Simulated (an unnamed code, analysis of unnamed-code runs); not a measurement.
# V_C-Ir_B in MgB2C2 (Pnnm), charge −1

Wanted: the geometry of V_C-Ir_B at charge −1 in MgB2C2 (Pnnm), and the states that it brings. We take a cell of 60 host atoms with 1 site emptied and 1 Ir put on a site of the host.

Program: the unnamed code. Level of theory: plane-wave PAW DFT, PBEsol; relaxation and single points of a defect supercell at fixed charge in a uniform background. Results are calculated unless marked as measured.

## Step 1: Starting point

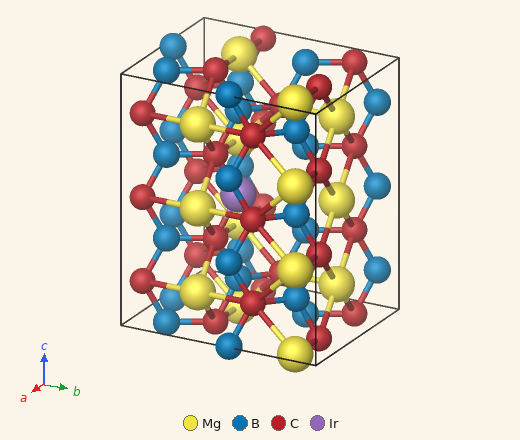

The starting structure, seen slightly off an axis (magnesium yellow, boron blue, carbon red, iridium purple). Some periodic images of atoms are drawn too.

The cell holds 59 atoms: 12 Mg, 23 B, 23 C and 1 Ir. Its edges and angles: a = 8.528 Å, b = 8.528 Å, c = 8.298 Å, α = 90.0°, β = 90.0°, γ = 65.6°. It derives from MgB2C2 (space group Pnnm). Nearest the centre at fractional (0.598, 0.648, 0.500): Ir28 at 0.79 Å, B48 at 2.08 Å, B29 at 2.08 Å, C59 at 2.09 Å, C39 at 2.09 Å, Mg43 at 2.25 Å, Mg24 at 2.25 Å, Mg22 at 2.77 Å. The cell carries charge −1.

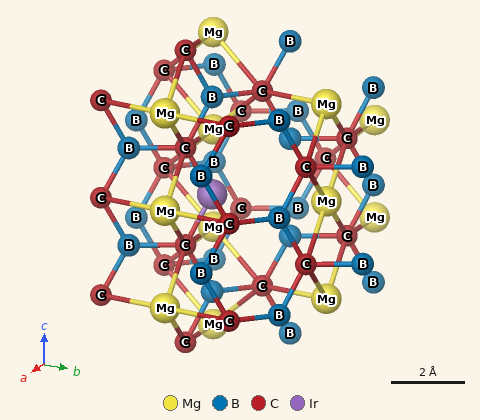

The atoms within 5 Å of the centre.

Structure file:

```xyz
59
Lattice="4.6171 7.1705 0.0000 -4.6171 7.1705 0.0000 0.0000 0.0000 8.2978" Properties=species:S:1:pos:R:3 pbc="T T T"
Mg   -2.3086    3.5853    1.3830
Mg    2.3086    3.5853    1.3830
Mg    0.0000    0.0000    0.0000
Mg    0.0000    7.1705    0.0000
B    -0.5350    5.2316    1.3830
B    -0.5350   12.4022    1.3830
B     0.5350    1.9389    1.3830
B     0.5350    9.1095    1.3830
B    -1.7736    8.8169    0.0000
B     2.8435    8.8169    0.0000
B    -2.8435    5.5242    0.0000
B     1.7736    5.5242    0.0000
C    -0.9958    1.5834    1.3830
C    -0.9958    8.7539    1.3830
C     0.9958    5.5872    1.3830
C     0.9958   12.7577    1.3830
C    -1.3127    5.1686    0.0000
C     3.3044    5.1686    0.0000
C    -3.3044    9.1724    0.0000
C     1.3127    9.1724    0.0000
Mg   -2.3086    3.5853    4.1489
Mg    2.3086    3.5853    4.1489
Mg    0.0000    0.0000    2.7659
Mg    0.0000    7.1705    2.7659
B    -0.5350    5.2316    4.1489
B    -0.5350   12.4022    4.1489
B     0.5350    1.9389    4.1489
Ir    0.5350    9.1095    4.1489
B    -1.7736    8.8169    2.7659
B     2.8435    8.8169    2.7659
B    -2.8435    5.5242    2.7659
B     1.7736    5.5242    2.7659
C    -0.9958    1.5834    4.1489
C     0.9958    5.5872    4.1489
C     0.9958   12.7577    4.1489
C    -1.3127    5.1686    2.7659
C     3.3044    5.1686    2.7659
C    -3.3044    9.1724    2.7659
C     1.3127    9.1724    2.7659
Mg   -2.3086    3.5853    6.9148
Mg    2.3086    3.5853    6.9148
Mg    0.0000    0.0000    5.5318
Mg    0.0000    7.1705    5.5318
B    -0.5350    5.2316    6.9148
B    -0.5350   12.4022    6.9148
B     0.5350    1.9389    6.9148
B     0.5350    9.1095    6.9148
B    -1.7736    8.8169    5.5318
B     2.8435    8.8169    5.5318
B    -2.8435    5.5242    5.5318
B     1.7736    5.5242    5.5318
C    -0.9958    1.5834    6.9148
C    -0.9958    8.7539    6.9148
C     0.9958    5.5872    6.9148
C     0.9958   12.7577    6.9148
C    -1.3127    5.1686    5.5318
C     3.3044    5.1686    5.5318
C    -3.3044    9.1724    5.5318
C     1.3127    9.1724    5.5318
```

Screening for the image-charge correction: ε∞ = (10.49, 6.47, 9.36), ε0 = (15.97, 10.30, 13.23), from a response run on this crystal (DFPT, PBEsol) at that run's own cell.

The cell's shortest repeat is 8.3 Å.

The run is spin-polarised, with the moment locked to 1 μB.

## Step 2: Geometry, PBEsol

Random displacements of about 0.05 Å break the site symmetry at the start, so that the relaxation can reach a distorted minimum if there is one. Forces are taken at the zone centre alone. The cell holds 1 electron more than the neutral one, with a uniform background that keeps it neutral on the whole. The electron count is odd, so at least one spin is unpaired; this run locks the moment at 1 μB.

qm1_M1.relax_smeared/input.yaml reads:

```yaml
crystal:
  lattice:
    - [4.61713647, 7.17054466, 0.0]
    - [-4.61713647, 7.17054466, 0.0]
    - [0.0, 0.0, 2.76592291]
  atoms:
    - { symbol: Mg, position: [0.0, 0.5, 0.5] }
    - { symbol: Mg, position: [0.5, 0.0, 0.5] }
    - { symbol: Mg, position: [0.0, 0.0, 0.0] }
    - { symbol: Mg, position: [0.5, 0.5, 0.0] }
    - { symbol: B, position: [0.30686821, 0.42273103, 0.5] }
    - { symbol: B, position: [0.80686821, 0.92273103, 0.5] }
    - { symbol: B, position: [0.19313179, 0.07726897, 0.5] }
    - { symbol: B, position: [0.69313179, 0.57726897, 0.5] }
    - { symbol: B, position: [0.42273103, 0.80686821, 0.0] }
    - { symbol: B, position: [0.92273103, 0.30686821, 0.0] }
    - { symbol: B, position: [0.07726897, 0.69313179, 0.0] }
    - { symbol: B, position: [0.57726897, 0.19313179, 0.0] }
    - { symbol: C, position: [0.002565, 0.21825059, 0.5] }
    - { symbol: C, position: [0.502565, 0.71825059, 0.5] }
    - { symbol: C, position: [0.497435, 0.28174941, 0.5] }
    - { symbol: C, position: [0.997435, 0.78174941, 0.5] }
    - { symbol: C, position: [0.21825059, 0.502565, 0.0] }
    - { symbol: C, position: [0.71825059, 0.002565, 0.0] }
    - { symbol: C, position: [0.28174941, 0.997435, 0.0] }
    - { symbol: C, position: [0.78174941, 0.497435, 0.0] }
  supercell: [1, 1, 3]
  defects: [{ vacancy: 33 }, { substitution: { at: 27, symbol: Ir } }]
total_charge: -1
basis:
  ecutwfc: 420
  xc_grid: 2
hamiltonian:
  xc: pbesol
  pseudopotentials: { kind: paw, paw: { folder: soft_1 }, xc_functional: pbe }
kpoints:
  mp_grid: { grid: [1, 1, 1] }
magnetization:
  spin_polarized: true
  initial_magnetization: 1
  spin_locking: { lock_magnetization: hard }
scf:
  occupations: { method: fermi_dirac, width: 0.01 }
  max_iter: 100
output:
  forces: true
  charged_corrections:
    epsilon: [10.49, 6.47, 9.36]
    static_epsilon: [15.97, 10.3, 13.23]
    defect_position: [0.597848, 0.64776, 0.5]
relax:
  f_tol: 0.01
  max_steps: 80
  random_displacement: { amplitude: 0.05, seed: 5011 }
checkpoint:
  write: "../qm1_M1.relax_smeared.run"
  compress: false
  write_wavefunctions: true
  write_every: 100000
```

Started as:

```sh
> dft run input.yaml --threads 4 --pin off --max-ram 7536MiB --backend cpu --events-out ev --progress --plain --runs-dir out
```

Numbers of over 12 decimals in the logs are rounded to 6 here.

The log of the run:

```text
[... repeated set-up lines and file paths are left out, and long positions are rounded to six places ...]
Engine: dft, aarch64-unknown-linux-gnu
Pseudopotentials: kind: paw
Pseudopotential: Mg, paw, valence charge 10, recommended cutoff 420 eV (normal), soft_1/Mg.paw
Pseudopotential: B, paw, valence charge 3, recommended cutoff 420 eV (normal), soft_1/B.paw
Pseudopotential: C, paw, valence charge 4, recommended cutoff 420 eV (normal), soft_1/C.paw
Pseudopotential: Ir, paw, valence charge 17, recommended cutoff 420 eV (normal), soft_1/Ir.paw
Functional definition: PBEsol
  exchange = pbesol_x
  correlation = pbesol_c
Crystal: 59 atoms, lattice volume = 549.435 Å³
Basis set: ecut = 420 eV, 10723 PW (Γ), exchange–correlation on 120×120×120 points (8 copies of the dense FFT grid, shifted against one another)
Bands: 209, of which v1, the nominal top of the filled ones, is band 150 counted from 1 (149 counted from 0)
Symmetry: 1 space group operations
k-points: 1
Non-local potential: Mg, projectors of the file, l = 0: 3, l = 1: 2, l = 2: 1
Non-local potential: B, projectors of the file, l = 0: 2, l = 1: 2, l = 2: 1
Non-local potential: C, projectors of the file, l = 0: 2, l = 1: 2, l = 2: 1
Non-local potential: Ir, projectors of the file, l = 0: 3, l = 1: 2, l = 2: 2, l = 3: 1
PAW form: soft (Blöchl's): semilocal exchange-correlation on the pseudo side does not see the compensation charge
PAW frozen core: Mg, regenerated for the run's functional, and the local potential with it (the file was generated under x = pbe(κ = 0.804, μ = 0.219515), c = pbe(β = 0.066725))
PAW frozen core: B, regenerated for the run's functional, and the local potential with it (the file was generated under x = pbe(κ = 0.804, μ = 0.219515), c = pbe(β = 0.066725))
PAW frozen core: C, regenerated for the run's functional, and the local potential with it (the file was generated under x = pbe(κ = 0.804, μ = 0.219515), c = pbe(β = 0.066725))
PAW frozen core: Ir, regenerated for the run's functional, and the local potential with it (the file was generated under x = pbe(κ = 0.804, μ = 0.219515), c = pbe(β = 0.066725))
PAW one-centre angular grid: Mg, 110 points (default); XC on 64 Gauss nodes
PAW one-centre angular grid: B, 110 points (default); XC on 64 Gauss nodes
PAW one-centre angular grid: C, 110 points (default); XC on 64 Gauss nodes
PAW one-centre angular grid: Ir, 590 points (default); XC on 64 Gauss nodes
Initial density: superposition of atomic densities (chi_scale 0.1, normalization cell, long waves kept (reshape's long-wave potential 0.08 eV rms))
Starting moments: Σ|m| = 1 μB on 59 of 59 sites
Initial wavefunctions: pseudopotential atomic-orbital guess
Functional: x = pbesol(κ = 0.804, μ = 0.123457), c = pbesol(β = 0.046)
SCF iter   1: F=—  HF=-43587.976118 eV  |F-HF|=—  |Δ(HF+E_count)|=         —  Δρ=4.16e-2 (↑4.08e-2 ↓4.16e-2)  dr2=3.56e1  dr2_m=1.80e-2  M=1.000 μB ∫|m|=1.002 μB  β_m=0.30  ethr=3.10e-3  ⟨swp⟩=6.0  Hψ=1734  notcnv=0  defer=34
preconditioner: auto → Kerker (q_TF=auto, 2.465 Å⁻¹)  [metal: Δε(μ)=0.016 eV  Ē_g=11.836 eV  σ=0.010 eV  W_gap=0.39  n_scr=148 (ndim 8)  ℏωp=22.1 eV  f_vac=0.000  D(μ)=43.50/eV (n_scr^D=508)]
spin=Collinear: Kerker preconditioning applied to the charge; magnetization (m = ρ↑ − ρ↓) channel mixes plain (no charge-response kernel on spin).
SCF iter   2: F=—  HF=-43742.700124 eV  |F-HF|=—  |Δ(HF+E_count)|=    1.55e2  Δρ=3.32e-2 (↑3.26e-2 ↓3.32e-2)  dr2=2.63e1  dr2_m=1.40e-2  M=1.000 μB ∫|m|=1.010 μB  β_m=0.56  ethr=3.10e-3  ⟨swp⟩=2.0  Hψ=491  notcnv=0  defer=106
SCF iter   3: F=—  HF=-43914.094158 eV  |F-HF|=—  |Δ(HF+E_count)|=    1.71e2  Δρ=7.42e-3 (↑7.42e-3 ↓7.35e-3)  dr2=2.17e0  dr2_m=5.43e-3  M=1.000 μB ∫|m|=1.172 μB  β_m=0.71  ethr=3.10e-3  ⟨swp⟩=3.0  Hψ=638  notcnv=0  defer=106
SCF iter   4: F=—  HF=-43913.771396 eV  |F-HF|=—  |Δ(HF+E_count)|=   3.23e-1  Δρ=2.81e-3 (↑2.81e-3 ↓2.75e-3)  dr2=3.25e-1  dr2_m=1.17e-3  M=1.000 μB ∫|m|=1.168 μB  β_m=0.78  ethr=7.25e-4  ⟨swp⟩=5.0  Hψ=697  notcnv=0  defer=104
SCF iter   5: F=—  HF=-43913.819136 eV  |F-HF|=—  |Δ(HF+E_count)|=   4.77e-2  Δρ=1.18e-3 (↑1.18e-3 ↓1.09e-3)  dr2=4.62e-2  dr2_m=2.02e-4  M=1.000 μB ∫|m|=1.162 μB  β_m=0.78  ethr=1.09e-4  ⟨swp⟩=2.5  Hψ=704  notcnv=0  defer=104
SCF iter   6: F=—  HF=-43913.828408 eV  |F-HF|=—  |Δ(HF+E_count)|=         —  Δρ=3.96e-4 (↑3.96e-4 ↓3.78e-4)  dr2=4.33e-3  dr2_m=4.63e-5  M=1.000 μB ∫|m|=1.171 μB  β_m=0.78  ethr=1.55e-5  ⟨swp⟩=2.5  Hψ=706  notcnv=0  defer=104
Mixer restart at iter 6: flushing history
SCF iter   7: F=—  HF=-43913.829479 eV  |F-HF|=—  |Δ(HF+E_count)|=   1.07e-3  Δρ=2.10e-4 (↑2.10e-4 ↓1.82e-4)  dr2=1.23e-3  dr2_m=1.83e-5  M=1.000 μB ∫|m|=1.173 μB  β_m=0.89  ethr=1.45e-6  ⟨swp⟩=2.0  Hψ=611  notcnv=0  defer=104
SCF iter   8: F=—  HF=-43913.829919 eV  |F-HF|=—  |Δ(HF+E_count)|=   4.40e-4  Δρ=1.10e-4 (↑1.01e-4 ↓1.10e-4)  dr2=5.36e-4  dr2_m=5.44e-6  M=1.000 μB ∫|m|=1.176 μB  β_m=0.86  ethr=4.12e-7  ⟨swp⟩=2.0  Hψ=700  notcnv=0  defer=104
SCF iter   9: F=—  HF=-43913.829979 eV  |F-HF|=—  |Δ(HF+E_count)|=   6.00e-5  Δρ=2.94e-5 (↑2.94e-5 ↓2.15e-5)  dr2=1.03e-5  dr2_m=1.79e-6  M=1.000 μB ∫|m|=1.178 μB  β_m=0.93  ethr=1.79e-7  ⟨swp⟩=2.0  Hψ=691  notcnv=0  defer=104
SCF iter  10: F=—  HF=-43913.829985 eV  |F-HF|=—  |Δ(HF+E_count)|=   5.63e-6  Δρ=1.33e-5 (↑8.60e-6 ↓1.33e-5)  dr2=2.14e-6  dr2_m=4.36e-7  M=1.000 μB ∫|m|=1.179 μB  β_m=0.92  ethr=3.43e-9  ⟨swp⟩=2.0  Hψ=690  notcnv=0  defer=104
SCF iter  11: F=—  HF=-43913.829986 eV  |F-HF|=—  |Δ(HF+E_count)|=   9.28e-7  Δρ=8.31e-6 (↑8.31e-6 ↓6.23e-6)  dr2=2.30e-7  dr2_m=2.40e-7  M=1.000 μB ∫|m|=1.179 μB  β_m=0.96  ethr=7.15e-10  ⟨swp⟩=2.0  Hψ=689  notcnv=0  defer=104
SCF iter  12: F=—  HF=-43913.829987 eV  |F-HF|=—  |Δ(HF+E_count)|=   4.68e-7  Δρ=3.96e-6 (↑3.96e-6 ↓3.54e-6)  dr2=3.08e-8  dr2_m=6.55e-8  M=1.000 μB ∫|m|=1.179 μB  β_m=0.98  ethr=7.71e-11  ⟨swp⟩=3.0  Hψ=720  notcnv=0  defer=104
SCF iter  13: F=-43913.829987 eV  HF=-43913.829987 eV  |F-HF|=1.17e-8  |Δ(HF+E_count)|=   1.77e-7  Δρ=1.34e-6 (↑1.34e-6 ↓8.10e-7)  dr2=2.05e-8  dr2_m=3.99e-9  M=1.000 μB ∫|m|=1.180 μB  ethr=1.03e-11  ⟨swp⟩=1.0  Hψ=1293  notcnv=0
SCF 1 converged in 13 iterations: F = -43913.829987 eV  dr2 = 2.05e-8
  greatest PAW one-centre occupation: 1.008 electrons in one spin orbital (limit 2), on the Ir atom at site 27 (counted from 0), in its partial waves of l = 1
relax step   1: F+E_penalty+E_count = -43913.82998668 eV  Δ(F+E_penalty+E_count) = +0.000e0 eV  max|allowed force component| = 2.779e1 eV/Å  Δτ_max = 0.0000 Å  (13 SCF iters, dr2 threshold 2.50e-6 eV, accepted)
[...]
relax step   6: F+E_penalty+E_count = -43926.32919713 eV  Δ(F+E_penalty+E_count) = -1.326e-1 eV  max|allowed force component| = 1.512e0 eV/Å  Δτ_max = 0.1260 Å  (6 SCF iters, dr2 threshold 4.54e-5 eV, accepted)
relax step   7: F+E_penalty+E_count = -43926.30704108 eV  Δ(F+E_penalty+E_count) = +2.216e-2 eV  max|allowed force component| = 6.853e-1 eV/Å  Δτ_max = 0.1097 Å  (6 SCF iters, dr2 threshold 1.00e-4 eV, rejected (line search))
relax step   8: F+E_penalty+E_count = -43926.43603279 eV  Δ(F+E_penalty+E_count) = -1.068e-1 eV  max|allowed force component| = 3.198e-1 eV/Å  Δτ_max = 0.0549 Å  (9 SCF iters, accepted)
relax step   9: F+E_penalty+E_count = -43926.38253623 eV  Δ(F+E_penalty+E_count) = +5.350e-2 eV  max|allowed force component| = 1.066e0 eV/Å  Δτ_max = 0.0969 Å  (7 SCF iters, dr2 threshold 6.39e-6 eV, rejected (line search))
relax step  10: F+E_penalty+E_count = -43926.44584094 eV  Δ(F+E_penalty+E_count) = -9.808e-3 eV  max|allowed force component| = 4.313e-2 eV/Å  Δτ_max = 0.0238 Å  (9 SCF iters, accepted)
relax step  11: F+E_penalty+E_count = -43926.44632547 eV  Δ(F+E_penalty+E_count) = -4.845e-4 eV  max|allowed force component| = 2.132e-2 eV/Å  Δτ_max = 0.0038 Å  (6 SCF iters, dr2 threshold 1.16e-7 eV, accepted)
relax step  12: F+E_penalty+E_count = -43926.44576799 eV  Δ(F+E_penalty+E_count) = +5.575e-4 eV  max|allowed force component| = 6.809e-2 eV/Å  Δτ_max = 0.0185 Å  (7 SCF iters, rejected (line search))
relax step  13: F+E_penalty+E_count = -43926.44648241 eV  Δ(F+E_penalty+E_count) = -1.569e-4 eV  max|allowed force component| = 7.063e-3 eV/Å  Δτ_max = 0.0044 Å  (7 SCF iters, accepted)
SCF iter   1: F=—  HF=-43926.446288 eV  |F-HF|=—  |Δ(HF+E_count)|=         —  Δρ=9.76e-5 (↑6.39e-5 ↓9.76e-5)  dr2=6.67e-5  dr2_m=8.77e-6  M=1.000 μB ∫|m|=1.127 μB  β_m=0.65  ethr=2.36e-7  ⟨swp⟩=4.5  Hψ=891  notcnv=0  defer=106
SCF iter   2: F=—  HF=-43926.446493 eV  |F-HF|=—  |Δ(HF+E_count)|=   2.05e-4  Δρ=4.09e-5 (↑2.59e-5 ↓4.09e-5)  dr2=8.27e-6  dr2_m=1.94e-6  M=1.000 μB ∫|m|=1.127 μB  β_m=0.65  ethr=2.23e-8  ⟨swp⟩=2.0  Hψ=752  notcnv=0  defer=106
SCF iter   3: F=—  HF=-43926.446496 eV  |F-HF|=—  |Δ(HF+E_count)|=   2.89e-6  Δρ=8.24e-6 (↑5.32e-6 ↓8.24e-6)  dr2=3.06e-7  dr2_m=1.26e-7  M=1.000 μB ∫|m|=1.127 μB  β_m=0.77  ethr=2.77e-9  ⟨swp⟩=2.0  Hψ=704  notcnv=0  defer=106
SCF iter   4: F=—  HF=-43926.446496 eV  |F-HF|=—  |Δ(HF+E_count)|=   1.78e-7  Δρ=1.57e-6 (↑1.33e-6 ↓1.57e-6)  dr2=1.83e-8  dr2_m=6.16e-9  M=1.000 μB ∫|m|=1.127 μB  β_m=0.88  ethr=1.03e-10  ⟨swp⟩=2.0  Hψ=717  notcnv=0  defer=106
SCF iter   5: F=-43926.446496 eV  HF=-43926.446496 eV  |F-HF|=5.44e-9  |Δ(HF+E_count)|=   1.72e-8  Δρ=4.35e-7 (↑4.35e-7 ↓3.69e-7)  dr2=6.62e-9  dr2_m=1.26e-10  M=1.000 μB ∫|m|=1.127 μB  ethr=6.12e-12  ⟨swp⟩=1.5  Hψ=1086  notcnv=0
SCF 14 converged in 5 iterations: F = -43926.446496 eV  dr2 = 6.62e-9
relax step  14: F+E_penalty+E_count = -43926.44649599 eV  Δ(F+E_penalty+E_count) = -1.358e-5 eV  max|allowed force component| = 2.265e-3 eV/Å  Δτ_max = 0.0021 Å  (5 SCF iters, accepted)
NSCF: frozen V_eff on 1 k-points
the band table was solved once a step of the walk had ended and its energy, with any forces and stress, was formed, with the checks that follow a solve (1745 applications of the Hamiltonian). They found nothing against the state; [...]
SCF converged after 5 iterations
Magnetization: 1.0000 μB (150.0000 up, 149.0000 down)
Absolute magnetization: 1.1287 μB (∫|ρ↑−ρ↓|, with the PAW one-centre terms)
Spin contamination: 0.0019 ħ² per cell (⟨S²⟩ above its minimum at these occupations)
Per-site moments (μB) at R_I (Å): [(0.00076739, 0.939238), (0.000192404, 0.954435), (0.00148851, 0.944959), [... 56 left out ...]
Free energy (F): -43926.446496 eV
Harris-Foulkes:  -43926.446496 eV  (|F-HF|=5.44e-9)
Internal energy: -43926.446496 eV  (E = F + TS)
E sigma→0 (E₀):  -43926.446496 eV
Fermi energy:    9.344329 (↑ 9.414462, ↓ 8.992195) eV
--- Per-component energies (eV) ---
  E_band       = -3894.745274
  E_kinetic    = 4588.480529
  E_local      = -25747.683794  (includes V_loc(G=0)·N_el)
  E_nonlocal   = 3263.304136
  E_hartree    = 8966.909648
  E_xc         = -2400.439981
  E_vxc        = -2921.706631  (∫ρ·V_xc dr)
  E_paw        = -16534.958784  (= ΣΔE_a)
  E_vpaw       = -1010.954154  (= ΣTr[D̂ρ^β])
  E_aug_tail   = -0.000695  (compensation charges beyond the density's cutoff)
  E_ewald      = -16063.852912
  E_core_change = 1.795358  (= ΣΔE_core)
  E_smearing   = -0.000000  (= −TS)
  E_closure    = 0.000000  (closes the sum)
  E_deformation_potential = -16.955478  (in the stress; not in F)
  Σ components = -43926.446496   (vs F -43926.446496, Δ=0.00e0)
--- Forces (eV/Å), atoms counted from 1 ---
  atom   1  Mg    -0.00032654    -0.00009535     0.00003822
  atom   2  Mg     0.00005579    -0.00024148    -0.00002534
  [... 11 atoms left out ...]
  atom  14  C     -0.00112500     0.00057806     0.00226140
  [... 7 atoms left out ...]
  atom  22  Mg    -0.00029183     0.00033314    -0.00006154
  [... 1 atom left out ...]
  atom  24  Mg     0.00068707     0.00005882    -0.00041978
  [... 3 atoms left out ...]
  atom  28  Ir     0.00206742    -0.00139099     0.00194619
  atom  29  B      0.00074588     0.00007871    -0.00204750
  [... 9 atoms left out ...]
  atom  39  C     -0.00096807     0.00111657     0.00013404
  [... 3 atoms left out ...]
  atom  43  Mg    -0.00074410    -0.00046210     0.00019154
  [... 4 atoms left out ...]
  atom  48  B     -0.00045978     0.00196369     0.00164309
  [... 4 atoms left out ...]
  atom  53  C     -0.00083527     0.00011970    -0.00226473
  [... 5 atoms left out ...]
  atom  59  C      0.00102913    -0.00021885    -0.00218764
  max |Σ_I F_I| component: 4.58e-5 eV/Å
--- Charged-cell corrections in eV (Makov–Payne, q = -1.000 e, ε = [15.970, 10.300, 13.230]) ---
  F (periodic)     = -43926.446496  (uncorrected; the corrections below are reported, never added to it)
  E_corr1          = +0.193788  (monopole, q²α_M/2ε̄L, of the cell on which ε is isotropic)
  F Makov-Payne    = -43926.252708  (F + E_corr1; no measured alignment; for a localised charge, not one spread in a band: unchecked)
  no potential alignment in this run, which stands beside a crystal: run the host's input off dft write-host-input, and read the two finished runs by dft place-levels (neither reads a slab, a wire or a sheet, whose cell leaves a vacuum)
--- Band table (eV) ---
  k-point 0 ↑: bands = ["-82.1462", "-66.5331", "-66.5173", "-66.5080", [... 201 left out ...] "17.2499", "17.3485", "17.3955", "17.5070"]
  k-point 0 ↓: bands = ["-82.1006", "-66.5332", "-66.5172", "-66.5074", [... 201 left out ...] "17.2541", "17.3634", "17.4126", "17.5347"]
--- Relaxed structure (14 steps of the walk, 11 accepted, 0 SCFs on fresh bases) ---
  F+E_penalty+E_count = -43926.44649599 eV   max|allowed force component| = 2.265e-3 eV/Å
  atoms:
    - { symbol: Mg, position: [0.000263, 0.497628, 0.166883] }
    - { symbol: Mg, position: [0.506909, -0.004963, 0.166795] }
    [... 11 atoms left out ...]
    - { symbol: C, position: [0.504220, 0.713618, 0.160785] }
    [... 7 atoms left out ...]
    - { symbol: Mg, position: [0.502660, -2.894952725263078e-6, 0.500104] }
    [... 1 atom left out ...]
    - { symbol: Mg, position: [0.496907, 0.496815, 0.331530] }
    [... 3 atoms left out ...]
    - { symbol: Ir, position: [0.623126, 0.662482, 0.494165] }
    - { symbol: B, position: [0.435708, 0.806326, 0.326729] }
    [... 9 atoms left out ...]
    - { symbol: C, position: [0.783343, 0.489821, 0.323736] }
    [... 3 atoms left out ...]
    - { symbol: Mg, position: [0.501938, 0.496583, 0.667091] }
    [... 4 atoms left out ...]
    - { symbol: B, position: [0.441231, 0.802559, 0.674073] }
    [... 4 atoms left out ...]
    - { symbol: C, position: [0.505082, 0.713652, 0.840714] }
    [... 5 atoms left out ...]
    - { symbol: C, position: [0.780535, 0.494405, 0.677273] }
```

Wall time 93 s (4 threads of Arm Neoverse V1, shared host); peak memory 1 GiB.

(Part 1 of 2 ends here.)

[Logs are printed without paths, hosts, clocks, repeated set-up lines and the standing remarks that a program may print on its own settings, such as how far it seeks lower states.]

[Hosts, paths, dates, database ids (printed as entryN), source tags and the programs' standing remarks are cut or masked in the printed files.]

[A defect's name tells the site on which it was built; relaxed atoms can leave that site.]

[For some hosts the program warned that the k-mesh of the response run may be too coarse for force constants and the static dielectric constant; such warnings are not shown here.]
